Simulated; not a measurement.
# F interstitial in ZnO: how the atoms around it move

An F interstitial in ZnO, a crystal with space group P6₃mc: charge state −1, in a supercell of 73 atoms. The atoms were relaxed with r²SCAN.

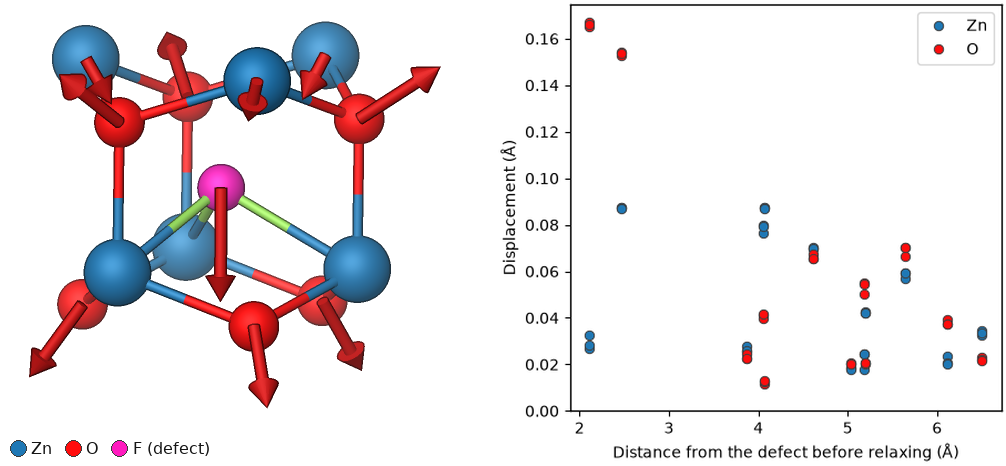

Left: the surroundings of the defect before relaxing, with arrows 8 times as long as the displacements. Right: how far each other atom moves.

The nearest neighbours of the F atom are three O and three Zn. Some of them move toward it and others away: O from 2.11 Å to 2.37 Å; Zn from 2.11 Å to 2.02 Å. F itself leaves the site's centre by 0.19 Å. The largest displacement of another atom is 0.17 Å; beyond 4.9 Å, half the shortest distance between a defect and its periodic image, no atom moves by more than 0.08 Å.

Run time: 3.3 min on 4 threads of Arm Neoverse V2, shared host (relaxation of atoms, r2SCAN, Zn36O36F, 73 atoms, charge -1, k-mesh 1×1×1, cutoff 500 eV).
